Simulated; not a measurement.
# Run report: EuAgBi, geometry relaxation (part 1 of 3)

EuAgBi (disordered cell, 18 atoms in the cell), computed with DFT PBE, scalar-relativistic, plane waves, PAW, spin-polarised.

The structure derives from an entry of the Crystallography Open Database. It belongs to a series of runs on one base structure; here: atoms packed at random, overlaps relaxed. Figures and captions count atoms from 1; the log counts them from 0 in places.

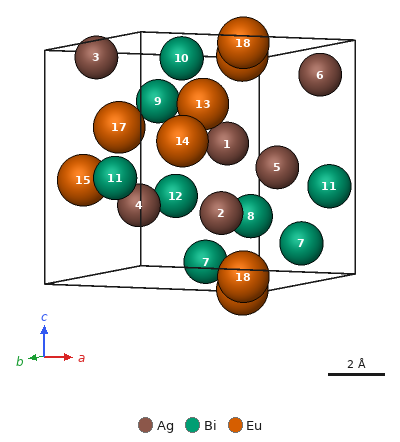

Fig. 1: The starting structure (spheres-only view of the cell of the calculation, seen at an oblique angle; atoms are numbered from 1 in the order of the input). An atom can appear more than once, as a periodic image.

**The input**
```yaml
crystal:
  lattice:
    - [8.4213321609, 0.0, 0.0]
    - [0.0, 8.4213321609, 0.0]
    - [0.0, 0.0, 8.4213321609]
  atoms:
    - { symbol: Ag, position: [0.7669006347, 0.8122221293, 0.6133710744] }
    - { symbol: Ag, position: [0.410193448, 0.0756116123, 0.2456476375] }
    - { symbol: Ag, position: [0.1413998917, 0.7792022007, 0.9569294578] }
    - { symbol: Ag, position: [0.2389517917, 0.5534070744, 0.3105157542] }
    - { symbol: Ag, position: [0.7001857541, 0.1405555039, 0.4562452016] }
    - { symbol: Ag, position: [0.9687383419, 0.2939249136, 0.8743371297] }
    - { symbol: Bi, position: [0.7542701447, 0.0100462556, 0.1230331726] }
    - { symbol: Bi, position: [0.7299047848, 0.4842321504, 0.2759735957] }
    - { symbol: Bi, position: [0.4819832732, 0.8972931073, 0.7911531607] }
    - { symbol: Bi, position: [0.2832821736, 0.2064725964, 0.9129722367] }
    - { symbol: Bi, position: [0.9883248694, 0.2416626313, 0.3936976183] }
    - { symbol: Bi, position: [0.4990982146, 0.7500797577, 0.3753570542] }
    - { symbol: Eu, position: [0.5294843963, 0.5357737627, 0.7520805553], spin: 7.57 }
    - { symbol: Eu, position: [0.2762717564, 0.1825680107, 0.5570741197], spin: 7.57 }
    - { symbol: Eu, position: [0.1176920204, 0.8638790615, 0.4378171272], spin: 7.57 }
    - { symbol: Eu, position: [0.7893848908, 0.7047949541, 0.9824819325], spin: 7.57 }
    - { symbol: Eu, position: [0.1586249928, 0.5799288395, 0.6430728988], spin: 7.57 }
    - { symbol: Eu, position: [0.6162843586, 0.307237119, 0.999185024], spin: 7.57 }
basis:
  ecutwfc: 420
kpoints:
  mp_grid: { grid: [1, 1, 1] }
hamiltonian:
  xc: pbe
scf:
  occupations: { method: gaussian, width: 0.1 }
  lower_state_search: "off"
  convergence: { dr2_threshold: 0.0001 }
output:
  forces: true
  stress: false
  eigenvalues: true
  populations: true
magnetization:
  spin_polarized: true
relax:
  adjacent_minimum: "off"
  f_tol: 0.3
  max_steps: 10
```

Machine: 8 threads of Arm Neoverse V1, 24 GiB of memory available, shared host.

Command:
```bash
dft run input.yaml --threads 8 --pin off --max-ram 14336MiB --backend cpu --events-out ev --progress --plain --runs-dir out
```

**Log**
```
Warning: scf.convergence.dr2_threshold = 1e-4 eV is looser than this run's default, which is 1e-7 eV or tighter. The error in the forces grows as the threshold's square root, so leave the key out unless less accurate forces are enough
Eu: projections on atomic orbitals take those of the free atom [Kr 4d10] 4f7 5s2 5p6 5d0 6s2, of charge +0.00 (hamiltonian.pseudopotentials.projection_atoms); the dataset's partial waves leave at most 1.0e-3 of an orbital's norm unspanned inside its sphere
Engine: dft, aarch64-unknown-linux-gnu
Pseudopotentials: kind: paw
Pseudopotential: Ag, paw, valence charge 19, recommended cutoff 420 eV (normal), Ag.paw
Pseudopotential: Bi, paw, valence charge 15, recommended cutoff 420 eV (normal), Bi.paw
Pseudopotential: Eu, paw, valence charge 17, recommended cutoff 420 eV (normal), Eu.paw
Functional definition: PBE
  parameter kappa = 0.804
  parameter beta = 0.06672455060314922
  exchange = pbe_x(kappa = kappa, mu = beta*pi^2/3)
  correlation = pbe_c(beta = beta)
Crystal: 18 atoms, lattice volume = 597.231 Å³
Basis set: ecut = 420 eV, 11753 PW (Γ), exchange–correlation on 120×120×120 points (8 copies of the dense FFT grid, shifted against one another)
Bands: 211, of which v1, the nominal top of the filled ones, is band 153 counted from 1 (152 counted from 0)
Symmetry: 1 space group operations
Space group: P1 (ITA 1), of the structure as read, at distance tolerance 8.4e-5 Å
Magnetic group: BNS 1.1 (UNI 1), of the structure as read, at distance tolerance 8.4e-5 Å
k-points: 1
Non-local potential: Ag, projectors of the file, l = 0: 3, l = 1: 2, l = 2: 2, l = 3: 1
Non-local potential: Bi, projectors of the file, l = 0: 2, l = 1: 2, l = 2: 2, l = 3: 2
Non-local potential: Eu, projectors of the file, l = 0: 3, l = 1: 2, l = 2: 2, l = 3: 3
PAW form: soft (Blöchl's): semilocal exchange-correlation on the pseudo side does not see the compensation charge
PAW one-centre angular grid: Ag, 590 points (default); XC on 64 Gauss nodes
PAW one-centre angular grid: Bi, 590 points (default); XC on 64 Gauss nodes
PAW one-centre angular grid: Eu, 590 points (default); XC on 64 Gauss nodes
Initial density: superposition of atomic densities (chi_scale 0.1, normalization cell)
Starting moments: Σ|m| = 45.42 μB on 6 of 18 sites
Initial wavefunctions: pseudopotential atomic-orbital guess
Functional: x = pbe(κ = 0.804, μ = 0.2195149727645171), c = pbe(β = 0.06672455060314922)
SCF iter   1: F=—  HF=-172514.514885 eV  |F-HF|=—  |Δ(HF+E_count)|=         —  Δρ=1.94e-1 (↑1.94e-1 ↓1.41e-1)  dr2=6.73e1  dr2_m=1.50e2  M=46.845 μB ∫|m|=48.355 μB  β_m=1.00  ethr=3.10e-3  ⟨swp⟩=6.0  Hψ=1368  notcnv=0
preconditioner: auto → Kerker (q_TF=auto, 2.441 Å⁻¹)  [metal: Δε(μ)=0.019 eV  Ē_g=12.181 eV  σ=0.100 eV  W_gap=0.11  n_scr=146 (ndim 8)  ℏωp=23.8 eV  f_vac=0.032  D(μ)=13.51/eV (n_scr^D=80)]
spin=Collinear: Kerker preconditioning applied to the charge; magnetization (m = ρ↑ − ρ↓) channel mixes plain (no charge-response kernel on spin).
SCF iter   2: F=—  HF=-172477.536212 eV  |F-HF|=—  |Δ(HF+E_count)|=    3.70e1  Δρ=3.14e-2 (↑3.14e-2 ↓2.19e-2)  dr2=1.41e1  dr2_m=3.07e0  M=44.465 μB ∫|m|=45.998 μB  β_m=1.00  ethr=3.10e-3  ⟨swp⟩=3.5  Hψ=998  notcnv=0  defer=54
preconditioner: auto → Resta (q_TF=auto, 2.441 Å⁻¹)  ε∞=4.5  [insulator: Δε(μ)=0.101 eV  Ē_g=12.791 eV  σ=0.100 eV  W_gap=0.52  n_scr=146 (ndim 8)  ℏωp=23.8 eV  f_vac=0.029  D(μ)=9.26/eV (n_scr^D=56)  ε∞_Penn≈4.5]
spin=Collinear: Resta preconditioning applied to the charge; magnetization (m = ρ↑ − ρ↓) channel mixes plain (no charge-response kernel on spin).
SCF iter   3: F=—  HF=-172488.962660 eV  |F-HF|=—  |Δ(HF+E_count)|=    1.14e1  Δρ=9.57e-3 (↑9.57e-3 ↓6.06e-3)  dr2=3.30e0  dr2_m=7.09e-2  M=44.000 μB ∫|m|=45.207 μB  β_m=0.30  ethr=3.10e-3  ⟨swp⟩=4.5  Hψ=929  notcnv=0  defer=59
SCF iter   4: F=—  HF=-172503.626515 eV  |F-HF|=—  |Δ(HF+E_count)|=    1.47e1  Δρ=1.63e-2 (↑1.63e-2 ↓4.46e-3)  dr2=2.11e0  dr2_m=4.34e-1  M=43.180 μB ∫|m|=44.227 μB  β_m=0.30  ethr=1.08e-3  ⟨swp⟩=6.0  Hψ=1058  notcnv=0  defer=57
SCF iter   5: F=—  HF=-172511.868686 eV  |F-HF|=—  |Δ(HF+E_count)|=    8.24e0  Δρ=9.73e-3 (↑9.73e-3 ↓4.56e-3)  dr2=9.02e-1  dr2_m=1.48e-1  M=43.782 μB ∫|m|=44.723 μB  β_m=0.30  ethr=6.91e-4  ⟨swp⟩=4.5  Hψ=1072  notcnv=0  defer=54
SCF iter   6: F=—  HF=-172515.487794 eV  |F-HF|=—  |Δ(HF+E_count)|=    3.62e0  Δρ=8.32e-3 (↑8.32e-3 ↓4.06e-3)  dr2=5.29e-1  dr2_m=1.40e-1  M=43.586 μB ∫|m|=44.471 μB  β_m=0.30  ethr=2.95e-4  ⟨swp⟩=3.5  Hψ=996  notcnv=0  defer=59
SCF iter   7: F=—  HF=-172517.370589 eV  |F-HF|=—  |Δ(HF+E_count)|=    1.88e0  Δρ=5.52e-3 (↑5.52e-3 ↓3.49e-3)  dr2=3.10e-1  dr2_m=6.08e-2  M=43.759 μB ∫|m|=44.617 μB  β_m=0.30  ethr=1.73e-4  ⟨swp⟩=4.5  Hψ=1031  notcnv=0  defer=58
SCF iter   8: F=—  HF=-172518.197358 eV  |F-HF|=—  |Δ(HF+E_count)|=   8.27e-1  Δρ=6.74e-3 (↑6.74e-3 ↓2.63e-3)  dr2=2.03e-1  dr2_m=1.06e-1  M=43.446 μB ∫|m|=44.274 μB  β_m=0.30  ethr=1.01e-4  ⟨swp⟩=5.0  Hψ=991  notcnv=0  defer=56
SCF iter   9: F=—  HF=-172518.575772 eV  |F-HF|=—  |Δ(HF+E_count)|=   3.78e-1  Δρ=4.46e-3 (↑4.46e-3 ↓1.93e-3)  dr2=8.33e-2  dr2_m=4.96e-2  M=43.507 μB ∫|m|=44.323 μB  β_m=0.30  ethr=6.63e-5  ⟨swp⟩=5.5  Hψ=725  notcnv=0  defer=56
Mixer restart at iter 9: flushing history
spin-set hold released at iteration 9 (site moments contracting): the magnetisation degrees of freedom join the quasi-Newton model from the next iteration; the mixer history was flushed
SCF iter  10: F=—  HF=-172518.775546 eV  |F-HF|=—  |Δ(HF+E_count)|=   2.00e-1  Δρ=4.60e-3 (↑4.60e-3 ↓1.67e-3)  dr2=1.79e-1  dr2_m=3.30e-2  M=43.728 μB ∫|m|=44.546 μB  β_m=0.42  ethr=2.72e-5  ⟨swp⟩=3.0  Hψ=783  notcnv=0  defer=56
SCF iter  11: F=—  HF=-172518.971710 eV  |F-HF|=—  |Δ(HF+E_count)|=   1.96e-1  Δρ=2.58e-2 (↑2.58e-2 ↓1.39e-3)  dr2=4.94e0  dr2_m=9.34e-1  M=43.118 μB ∫|m|=43.894 μB  β_m=0.10  ethr=2.72e-5  ⟨swp⟩=5.0  Hψ=815  notcnv=0  defer=56  recentre
SCF iter  12: F=—  HF=-172518.899282 eV  |F-HF|=—  |Δ(HF+E_count)|=   7.24e-2  Δρ=5.73e-3 (↑5.73e-3 ↓1.16e-3)  dr2=2.51e-1  dr2_m=4.83e-2  M=43.624 μB ∫|m|=44.432 μB  β_m=0.16  ethr=2.72e-5  ⟨swp⟩=3.0  Hψ=748  notcnv=0  defer=56
SCF iter  13: F=—  HF=-172518.979462 eV  |F-HF|=—  |Δ(HF+E_count)|=   8.02e-2  Δρ=5.81e-3 (↑5.81e-3 ↓6.40e-4)  dr2=2.75e-1  dr2_m=4.44e-2  M=43.766 μB ∫|m|=44.567 μB  β_m=0.16  ethr=2.72e-5  ⟨swp⟩=2.0  Hψ=758  notcnv=0  defer=56
SCF iter  14: F=—  HF=-172518.964047 eV  |F-HF|=—  |Δ(HF+E_count)|=   1.54e-2  Δρ=3.97e-3 (↑3.97e-3 ↓5.05e-4)  dr2=1.25e-1  dr2_m=2.11e-2  M=43.729 μB ∫|m|=44.524 μB  β_m=0.21  ethr=2.72e-5  ⟨swp⟩=3.5  Hψ=434  notcnv=0  defer=56
SCF iter  15: F=—  HF=-172518.955155 eV  |F-HF|=—  |Δ(HF+E_count)|=   8.89e-3  Δρ=1.30e-3 (↑1.30e-3 ↓3.59e-4)  dr2=1.30e-2  dr2_m=2.63e-3  M=43.702 μB ∫|m|=44.490 μB  β_m=0.50  ethr=2.72e-5  ⟨swp⟩=2.0  Hψ=472  notcnv=0  defer=56
SCF iter  16: F=—  HF=-172518.955664 eV  |F-HF|=—  |Δ(HF+E_count)|=   5.09e-4  Δρ=1.15e-3 (↑1.15e-3 ↓1.80e-4)  dr2=1.03e-2  dr2_m=1.72e-3  M=43.723 μB ∫|m|=44.509 μB  β_m=0.35  ethr=4.26e-6  ⟨swp⟩=4.0  Hψ=445  notcnv=0  defer=56
SCF iter  17: F=—  HF=-172518.955649 eV  |F-HF|=—  |Δ(HF+E_count)|=   1.54e-5  Δρ=1.19e-3 (↑1.19e-3 ↓5.65e-5)  dr2=1.03e-2  dr2_m=1.95e-3  M=43.711 μB ∫|m|=44.490 μB  β_m=0.28  ethr=3.38e-6  ⟨swp⟩=2.0  Hψ=658  notcnv=0  defer=56
SCF iter  18: F=—  HF=-172518.955372 eV  |F-HF|=—  |Δ(HF+E_count)|=   2.77e-4  Δρ=8.28e-4 (↑8.28e-4 ↓4.17e-5)  dr2=4.97e-3  dr2_m=9.44e-4  M=43.717 μB ∫|m|=44.495 μB  β_m=0.26  ethr=3.36e-6  ⟨swp⟩=1.0  Hψ=366  notcnv=0  defer=56
SCF iter  19: F=—  HF=-172518.955085 eV  |F-HF|=—  |Δ(HF+E_count)|=   2.87e-4  Δρ=8.12e-5 (↑8.12e-5 ↓5.21e-5)  dr2=6.10e-5  dr2_m=1.68e-5  M=43.727 μB ∫|m|=44.508 μB  β_m=0.36  ethr=1.62e-6  ⟨swp⟩=1.5  Hψ=385  notcnv=0  defer=56
SCF iter  20: F=—  HF=-172518.955162 eV  |F-HF|=—  |Δ(HF+E_count)|=   7.71e-5  Δρ=2.75e-4 (↑2.75e-4 ↓3.23e-5)  dr2=5.76e-4  dr2_m=1.06e-4  M=43.736 μB ∫|m|=44.515 μB  β_m=0.36  ethr=1.99e-8  ⟨swp⟩=13.5  Hψ=2137  notcnv=0
SCF iter  21: F=—  HF=-172518.955177 eV  |F-HF|=—  |Δ(HF+E_count)|=   1.56e-5  Δρ=2.60e-4 (↑2.60e-4 ↓2.25e-5)  dr2=5.04e-4  dr2_m=9.13e-5  M=43.738 μB ∫|m|=44.516 μB  β_m=0.35  ethr=1.99e-8  ⟨swp⟩=2.0  Hψ=556  notcnv=0
SCF iter  22: F=-172518.955154 eV  HF=-172518.955165 eV  |F-HF|=1.12e-5  |Δ(HF+E_count)|=   1.24e-5  Δρ=4.11e-5 (↑4.11e-5 ↓1.44e-5)  dr2=1.41e-5  dr2_m=2.72e-6  M=43.747 μB ∫|m|=44.525 μB  ethr=1.99e-8  ⟨swp⟩=4.5  Hψ=1483  notcnv=0
SCF 1 converged in 22 iterations: F = -172518.955154 eV  dr2 = 1.41e-5
  greatest PAW one-centre occupation: 1.001 electrons in one spin orbital (limit 2), on the Eu atom at site 12 (counted from 0), in its partial waves of l = 0
relax step   1: F+E_penalty+E_count = -172518.95515374 eV  Δ(F+E_penalty+E_count) = +0.000e0 eV  max|allowed force component| = 2.452e0 eV/Å  Δτ_max = 0.0000 Å  (22 SCF iters, accepted)
Initial density: handed on by an earlier stage of this run
Starting moments: Σ|m| = 45.42 μB on 6 of 18 sites; this step starts from the density that it was given
Initial wavefunctions: those handed on with the density
iter 1 solved again at ethr=6.64e-4 eV; its pass at ethr=3.10e-3 eV (dr2=2.03e0 eV) is discarded
SCF iter   1: F=—  HF=-172508.980266 eV  |F-HF|=—  |Δ(HF+E_count)|=         —  Δρ=6.92e-2 (↑6.92e-2 ↓5.39e-2)  dr2=2.04e0  dr2_m=2.06e1  M=43.823 μB ∫|m|=44.594 μB  β_m=0.30  ethr=6.64e-4  ⟨swp⟩=1.0  Hψ=1731  notcnv=0  defer=55
preconditioner: auto → Kerker (q_TF=auto, 2.441 Å⁻¹)  [metal: Δε(μ)=0.028 eV  Ē_g=13.472 eV  σ=0.100 eV  W_gap=0.16  n_scr=146 (ndim 8)  ℏωp=23.8 eV  f_vac=0.041  D(μ)=13.34/eV (n_scr^D=80)]
spin=Collinear: Kerker preconditioning applied to the charge; magnetization (m = ρ↑ − ρ↓) channel mixes plain (no charge-response kernel on spin).
SCF iter   2: F=—  HF=-172514.680837 eV  |F-HF|=—  |Δ(HF+E_count)|=    5.70e0  Δρ=4.78e-2 (↑4.78e-2 ↓3.95e-2)  dr2=8.76e-1  dr2_m=1.04e1  M=43.577 μB ∫|m|=44.294 μB  β_m=0.63  ethr=6.64e-4  ⟨swp⟩=5.5  Hψ=724  notcnv=0  defer=55
preconditioner: auto → Resta (q_TF=auto, 2.441 Å⁻¹)  ε∞=4.1  [insulator: Δε(μ)=0.170 eV  Ē_g=13.522 eV  σ=0.100 eV  W_gap=0.54  n_scr=146 (ndim 8)  ℏωp=23.8 eV  f_vac=0.041  D(μ)=15.40/eV (n_scr^D=92)  ε∞_Penn≈4.1]
spin=Collinear: Resta preconditioning applied to the charge; magnetization (m = ρ↑ − ρ↓) channel mixes plain (no charge-response kernel on spin).
SCF iter   3: F=—  HF=-172522.691225 eV  |F-HF|=—  |Δ(HF+E_count)|=    8.01e0  Δρ=2.88e-2 (↑2.88e-2 ↓6.17e-3)  dr2=5.23e0  dr2_m=1.24e0  M=43.999 μB ∫|m|=44.949 μB  β_m=0.46  ethr=2.86e-4  ⟨swp⟩=4.0  Hψ=1084  notcnv=0  defer=54
SCF iter   4: F=—  HF=-172521.447255 eV  |F-HF|=—  |Δ(HF+E_count)|=    1.24e0  Δρ=1.23e-2 (↑1.23e-2 ↓2.08e-3)  dr2=1.13e0  dr2_m=2.12e-1  M=43.610 μB ∫|m|=44.310 μB  β_m=0.44  ethr=2.86e-4  ⟨swp⟩=3.5  Hψ=1101  notcnv=0  defer=62
SCF iter   5: F=—  HF=-172521.402631 eV  |F-HF|=—  |Δ(HF+E_count)|=   4.46e-2  Δρ=6.53e-3 (↑6.53e-3 ↓1.97e-3)  dr2=3.32e-1  dr2_m=6.37e-2  M=43.852 μB ∫|m|=44.556 μB  β_m=0.59  ethr=2.86e-4  ⟨swp⟩=3.0  Hψ=790  notcnv=0  defer=56
SCF iter   6: F=—  HF=-172521.684940 eV  |F-HF|=—  |Δ(HF+E_count)|=   2.82e-1  Δρ=6.38e-2 (↑6.38e-2 ↓2.24e-3)  dr2=3.09e1  dr2_m=5.57e0  M=42.371 μB ∫|m|=43.132 μB  β_m=0.33  ethr=1.08e-4  ⟨swp⟩=3.0  Hψ=948  notcnv=0  defer=53  recentre
SCF iter   7: F=—  HF=-172521.384628 eV  |F-HF|=—  |Δ(HF+E_count)|=   3.00e-1  Δρ=2.94e-3 (↑2.94e-3 ↓6.94e-4)  dr2=6.07e-2  dr2_m=1.32e-2  M=43.694 μB ∫|m|=44.375 μB  β_m=0.35  ethr=1.08e-4  ⟨swp⟩=2.5  Hψ=1005  notcnv=0  defer=56
SCF iter   8: F=—  HF=-172521.386651 eV  |F-HF|=—  |Δ(HF+E_count)|=   2.02e-3  Δρ=3.25e-3 (↑3.25e-3 ↓4.24e-4)  dr2=7.89e-2  dr2_m=1.47e-2  M=43.731 μB ∫|m|=44.427 μB  β_m=0.27  ethr=1.98e-5  ⟨swp⟩=2.5  Hψ=844  notcnv=0  defer=55
SCF iter   9: F=—  HF=-172521.385580 eV  |F-HF|=—  |Δ(HF+E_count)|=   1.07e-3  Δρ=2.73e-3 (↑2.73e-3 ↓2.67e-4)  dr2=5.46e-2  dr2_m=1.03e-2  M=43.754 μB ∫|m|=44.451 μB  β_m=0.36  ethr=1.98e-5  ⟨swp⟩=3.5  Hψ=440  notcnv=0  defer=55
SCF iter  10: F=—  HF=-172521.381982 eV  |F-HF|=—  |Δ(HF+E_count)|=   3.60e-3  Δρ=9.73e-4 (↑9.73e-4 ↓1.33e-4)  dr2=6.85e-3  dr2_m=1.31e-3  M=43.702 μB ∫|m|=44.393 μB  β_m=0.33  ethr=1.79e-5  ⟨swp⟩=2.0  Hψ=481  notcnv=0  defer=58
SCF iter  11: F=—  HF=-172521.381919 eV  |F-HF|=—  |Δ(HF+E_count)|=   6.34e-5  Δρ=8.98e-4 (↑8.98e-4 ↓1.09e-4)  dr2=6.34e-3  dr2_m=1.12e-3  M=43.734 μB ∫|m|=44.426 μB  β_m=0.27  ethr=2.24e-6  ⟨swp⟩=2.5  Hψ=426  notcnv=0  defer=58
SCF iter  12: F=—  HF=-172521.381871 eV  |F-HF|=—  |Δ(HF+E_count)|=   4.77e-5  Δρ=7.85e-4 (↑7.85e-4 ↓8.20e-5)  dr2=4.73e-3  dr2_m=8.51e-4  M=43.742 μB ∫|m|=44.436 μB  β_m=0.50  ethr=2.07e-6  ⟨swp⟩=1.0  Hψ=422  notcnv=0  defer=58
SCF iter  13: F=—  HF=-172521.381759 eV  |F-HF|=—  |Δ(HF+E_count)|=   1.12e-4  Δρ=5.48e-4 (↑5.48e-4 ↓2.75e-5)  dr2=2.43e-3  dr2_m=4.07e-4  M=43.730 μB ∫|m|=44.424 μB  β_m=0.34  ethr=1.55e-6  ⟨swp⟩=2.0  Hψ=409  notcnv=0  defer=58
SCF iter  14: F=—  HF=-172521.381604 eV  |F-HF|=—  |Δ(HF+E_count)|=   1.55e-4  Δρ=1.36e-4 (↑1.36e-4 ↓2.88e-5)  dr2=1.26e-4  dr2_m=2.69e-5  M=43.740 μB ∫|m|=44.433 μB  β_m=0.67  ethr=7.94e-7  ⟨swp⟩=1.5  Hψ=439  notcnv=0  defer=58
SCF iter  15: F=—  HF=-172521.381669 eV  |F-HF|=—  |Δ(HF+E_count)|=   6.49e-5  Δρ=3.57e-4 (↑3.57e-4 ↓2.69e-5)  dr2=1.03e-3  dr2_m=1.73e-4  M=43.747 μB ∫|m|=44.441 μB  β_m=0.67  ethr=4.12e-8  ⟨swp⟩=2.0  Hψ=616  notcnv=0  defer=58
SCF iter  16: F=—  HF=-172521.381632 eV  |F-HF|=—  |Δ(HF+E_count)|=   3.72e-5  Δρ=2.20e-4 (↑2.20e-4 ↓1.39e-5)  dr2=3.54e-4  dr2_m=6.54e-5  M=43.742 μB ∫|m|=44.435 μB  β_m=0.44  ethr=4.12e-8  ⟨swp⟩=2.0  Hψ=672  notcnv=0  defer=58
SCF iter  17: F=-172521.381576 eV  HF=-172521.381611 eV  |F-HF|=3.53e-5  |Δ(HF+E_count)|=   2.05e-5  Δρ=6.68e-5 (↑6.68e-5 ↓1.51e-5)  dr2=3.61e-5  dr2_m=6.24e-6  M=43.746 μB ∫|m|=44.440 μB  ethr=3.27e-8  ⟨swp⟩=11.0  Hψ=1808  notcnv=0
SCF 2 converged in 17 iterations: F = -172521.381576 eV  dr2 = 3.61e-5
[... from here on the iterations of each SCF are left out, up to the last one ...]
```

The PBE relaxation behind this (18 atoms in its input) took 57 s of wall time on 8 threads of Arm Neoverse V1. The machine was shared with other jobs. The program was a development build.
